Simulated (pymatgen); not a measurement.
# X-ray and neutron powder patterns of Rb₂NiF₆

Rb₂NiF₆ in the cubic space group Fm3̄m, a = 8.462 Å. Both patterns were computed from this one structure by kinematic theory, for Cu Kα₁ radiation (1.5406 Å) and neutrons of 2.0775 Å (nuclear scattering alone). The axis Q = 4π sin θ/λ doesn’t depend on the wavelength, so lines of the same planes stand at the same place.

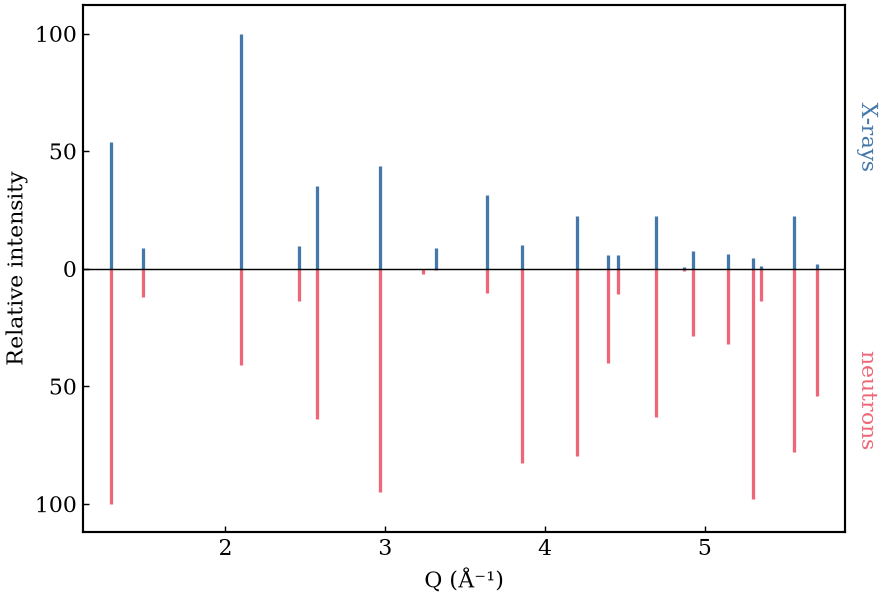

In the range that both cover, (220) (d = 2.992 Å) is the strongest line with X-rays and (111) (d = 4.886 Å) with neutrons. (551) goes from 5 % with X-rays to 98 % with neutrons. (220) goes from 100 % with X-rays to 41 % with neutrons. X-rays scatter from electrons, so Rb with 37 of them outweighs F with 9, and the atoms' scattering falls off towards high Q. Neutrons scatter from nuclei, without such a fall-off, and with scattering lengths that have nothing to do with the number of electrons: 7.1 fm for Rb, 10.3 fm for Ni and 5.7 fm for F. The X-ray pattern was computed with the atoms at rest, the neutron pattern with B factors of 0.4 to 0.6 Å². Both patterns are scaled to their strongest line in the range shown; lines under about 0.5 % are missing.

What the underlying runs cost (pymatgen, Rb2NiF6), all on 1 thread of Arm Neoverse V1, shared host:

| run | wall time |
| --- | --- |
| X-ray powder pattern | 1.6 s |
| neutron powder pattern | 1.5 s |
